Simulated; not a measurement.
# EuNiGe3: which magnetic order is lowest, part 2 of 2

Aim: find out whether EuNiGe3 carries moments, and which collinear order costs least.

Plane-wave spin-polarised DFT; first run at LDA with U = 7.8 eV on Eu f; each input names its own settings.

So far. Step 2 (Start 1: ferro ++): The run ends ferromagnetic, with moments up to 6.90 μB; some typed moments fell under 0.15 μB. Step 3 (Order 2, typed as antiferro q=(0,0,1/2) +−+−): The run ends antiferromagnetic, with moments up to 6.90 μB; some typed moments fell under 0.15 μB.

### Step 4. Run 3 (antiferro q=(0,1/2,0) +−+−)

Level of this step: LDA with U = 7.8 eV on Eu f; plane-wave spin-polarised DFT, collinear, default PAW files, self-consistent single point.

A self-consistent run from these starting moments shows which magnetic state they lead to.

The cell is doubled to 10 atoms to hold this order.

This run holds the same structure in another cell (b 5.784 → 11.568 Å, c 11.568 → 5.784 Å).

input.yaml

```yaml
crystal:
  lattice:
    - [-2.16576158, 2.16576158, 4.90647987]
    - [4.33152316, -4.33152316, 9.81295974]
    - [2.16576158, 2.16576158, -4.90647987]
  atoms:
    - { symbol: Eu, position: [0.00163299, 0.000816495, 0.0], spin: 7.0 }
    - { symbol: Eu, position: [0.00163299, 0.500816495, 0.0], spin: -7.0 }
    - { symbol: Ni, position: [0.34593768, 0.17296884, 0.0], spin: 1.0 }
    - { symbol: Ni, position: [0.34593768, 0.67296884, 0.0], spin: -1.0 }
    - { symbol: Ge, position: [0.24737291, 0.373686455, 0.5] }
    - { symbol: Ge, position: [0.24737291, 0.873686455, 0.5] }
    - { symbol: Ge, position: [0.74737291, 0.123686455, 0.5] }
    - { symbol: Ge, position: [0.74737291, 0.623686455, 0.5] }
    - { symbol: Ge, position: [0.58318451, 0.291592255, 0.0] }
    - { symbol: Ge, position: [0.58318451, 0.791592255, 0.0] }
magnetization:
  spin_polarized: true
kpoints:
  mp_grid: { grid: [12, 6, 12] }
hamiltonian:
  xc: lda
  hubbard: { sites: [{ species: Eu, l: f, u_eff: 7.8 }] }
scf:
  occupations: { method: fermi_dirac, width: 0.1 }
  lower_state_search: "off"
checkpoint:
  write: ground.run
  compress: false
  write_wavefunctions: false
  write_every: 100000
```

Command:

```sh
dft run input.yaml --threads 4 --pin off --max-ram 8192MiB --backend cpu --events-out ev --progress --plain --runs-dir out
```

Numbers of over 12 decimals in the logs are rounded to 6 here.

The program printed:

```text
[...]
Crystal: 10 atoms, lattice volume = 184.112 Å³
Basis set: ecut = 420 eV, 3569 PW (Γ)
Bands: 102, of which v1, the nominal top of the filled ones, is band 77 counted from 1 (76 counted from 0)
Symmetry: 2 space group operations
[...]
k-points: 242 of 864 (time reversal used)
[...]
Starting moments: Σ|m| = 16 μB on 4 of 10 sites
[...]
Free energy (F): -53977.556763 eV
[...]
Internal energy: -53977.443306 eV  (E = F + TS)
E sigma→0 (E₀):  -53977.500035 eV
Entropy (-TS):   -0.113457 eV (-11.346 meV/atom)
Fermi energy:    12.867133 eV
[...]
Occupation matrices written to <dir>
[key lines of the parts left out:]
SCF converged after 17 iterations
Magnetization: 0.0000 μB (77.0000 up, 77.0000 down)
```

It took 4.3 min on 4 threads of Arm Neoverse V2, shared host; peak memory 5.8 GiB; 17 min of CPU time.

Site moment by atom:

| atom | site moment (μB) |
| --- | --- |
| Eu1 | 6.90 |
| Eu2 | -6.90 |
| Ni3 | 0.00 |
| Ni4 | 0.00 |
| Ge5 | 0.00 |
| Ge6 | 0.00 |
| Ge7 | 0.00 |
| Ge8 | 0.00 |
| Ge9 | 0.00 |
| Ge10 | 0.00 |

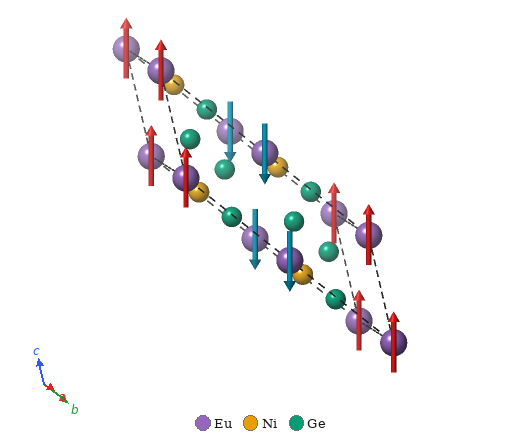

Site moment as arrows, the longest 6.90 μB. Up and down stand for the sign. Arrows give size and sign along the axis of quantisation, drawn up and down the page. The two directions have two colours. Some periodic images of atoms are drawn too.

The run ends antiferromagnetic, with moments up to 6.90 μB; some typed moments fell under 0.15 μB, 0.157 meV an atom below the first run in free energy.

### Step 5. Start 4: antiferro q=(0,0,1/2) +−−+

This order needs a doubled cell of 10 atoms.

input.yaml, the sections that differ from step 4:

```yaml
crystal:
  lattice:
    - [-2.16576158, 2.16576158, 4.90647987]
    - [2.16576158, -2.16576158, 4.90647987]
    - [4.33152316, 4.33152316, -9.81295974]
  atoms:
    - { symbol: Eu, position: [0.00163299, 0.00163299, 0.0], spin: 7.0 }
    - { symbol: Eu, position: [0.00163299, 0.00163299, 0.5], spin: -7.0 }
    - { symbol: Ni, position: [0.34593768, 0.34593768, 0.0], spin: -1.0 }
    - { symbol: Ni, position: [0.34593768, 0.34593768, 0.5], spin: 1.0 }
    - { symbol: Ge, position: [0.24737291, 0.74737291, 0.25] }
    - { symbol: Ge, position: [0.24737291, 0.74737291, 0.75] }
    - { symbol: Ge, position: [0.74737291, 0.24737291, 0.25] }
    - { symbol: Ge, position: [0.74737291, 0.24737291, 0.75] }
    - { symbol: Ge, position: [0.58318451, 0.58318451, 0.0] }
    - { symbol: Ge, position: [0.58318451, 0.58318451, 0.5] }
kpoints:
  mp_grid: { grid: [12, 12, 6] }
# magnetization, hamiltonian, scf, checkpoint: as in step 4
```

The program printed:

```text
[...]
Crystal: 10 atoms, lattice volume = 184.112 Å³
Basis set: ecut = 420 eV, 3591 PW (Γ)
Bands: 102, of which v1, the nominal top of the filled ones, is band 77 counted from 1 (76 counted from 0)
Symmetry: 4 space group operations
[...]
k-points: 154 of 864 (time reversal used)
[...]
Starting moments: Σ|m| = 16 μB on 4 of 10 sites
[...]
Free energy (F): -53977.554941 eV
[...]
Internal energy: -53977.441379 eV  (E = F + TS)
E sigma→0 (E₀):  -53977.498160 eV
Entropy (-TS):   -0.113562 eV (-11.356 meV/atom)
Fermi energy:    12.867863 eV
[...]
Occupation matrices written to <dir>
[key lines of the parts left out:]
SCF converged after 17 iterations
Magnetization: 0.0000 μB (77.0000 up, 77.0000 down)
```

Run time: 2.5 min. Hardware: 4 threads; peak memory 3.9 GiB.

The run ends antiferromagnetic, with moments up to 6.90 μB; some typed moments fell under 0.15 μB.

### Step 6. The states side by side

Lowest of the starts tried; no proof of the ground state; magnetic atoms are those with over 0.25 μB in the lowest state with moments; «order kept» is no where a typed moment turned over or fell under 0.15 μB. Ranking, by row:

| typed order | final state | order kept | energy over the lowest (meV an atom) | energy (meV a magnetic atom) | largest moment (μB) | net moment (μB a cell) | atoms |
| --- | --- | --- | --- | --- | --- | --- | --- |
| antiferro q=(0,1/2,0) +-+- | antiferromagnetic | no | 0 | 0 | 6.901 | 0 | 10 |
| ferro ++ | ferromagnetic | no | 0.157 | 0.785 | 6.896 | 6.987 | 5 |
| antiferro q=(0,0,1/2) +-+- | antiferromagnetic | no | 0.182 | 0.911 | 6.9 | 0 | 10 |
| antiferro q=(0,0,1/2) +--+ | antiferromagnetic | no | 0.182 | 0.911 | 6.9 | 0 | 10 |

### Step 7. What came out

```yaml
lowest_state_found: antiferromagnetic (typed antiferro q=(0,1/2,0) +−+−)
largest_site_moment_in_that_state: 6.90 μB
net_moment_a_cell_in_that_state: 0 μB
next_state: ferromagnetic, 0.785 meV a magnetic atom higher
```

**Reading.** Of the runs that finished, the antiferromagnetic state from the start «antiferro q=(0,1/2,0) +−+−» lies lowest, with moments up to 6.90 μB, 0.79 meV a magnetic atom below the next, a ferromagnetic state. The two lowest states lie so close that the mesh, the functional or spin–orbit coupling could swap them.

**Limits.** Only free energies at a smearing of 0.1 eV are compared; with states at the Fermi level the differences shift at zero width. Only 3 distinct collinear end states were compared; further patterns, canted and longer-period orders are not in the ranking. The cell is a computed entry of a database, at its computed volume; whether it is the phase that this substance takes at low temperature was not checked, so the results belong to this structure alone. The program's own search for lower states was off in the run that this rests on. The 4f shell is half filled, so it carries no orbital moment to first order.

[Logs and program files are shortened in this print: banners, set-up blocks, solver, clock and traceback lines can be left out without a mark of their own.]

[Logs are printed without paths, hosts, clocks, repeated set-up lines and the standing remarks that a program may print on its own settings, such as how far it seeks lower states.]

[Hosts, paths, dates, database ids (printed as entryN), source tags and the programs' standing remarks are cut or masked in the printed files.]

[Where a cell is said to come from a database of computed structures, the database is the Materials Project.]
